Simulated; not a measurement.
# The band structure of TiSeS

A single layer of TiSeS with a hexagonal cell, 3.0 Å from its lowest to its highest nuclei; a = 3.472 Å in the plane. The bands below were computed with PBE (a plane-wave cutoff of 420 eV and 9 × 9 × 1 k-points). Zero is the Fermi level.

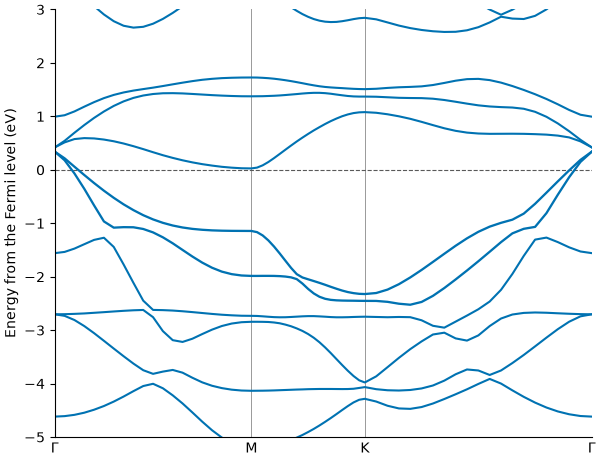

Two bands cross the Fermi level on these lines, so there is no gap. The lowest of them runs from −2.52 eV between K and Γ (about 20 % of the way from K) to 0.34 eV at Γ. Another, higher up, runs from −2.32 eV at K to 0.34 eV at Γ. Spin–orbit coupling isn't included.

The run (SCF and bands, PBE, TiSeS, 3 atoms, k-mesh 9×9×1, cutoff 420 eV) took 6.8 s on 4 threads of Intel Xeon Platinum 8488C (Sapphire Rapids), shared host.
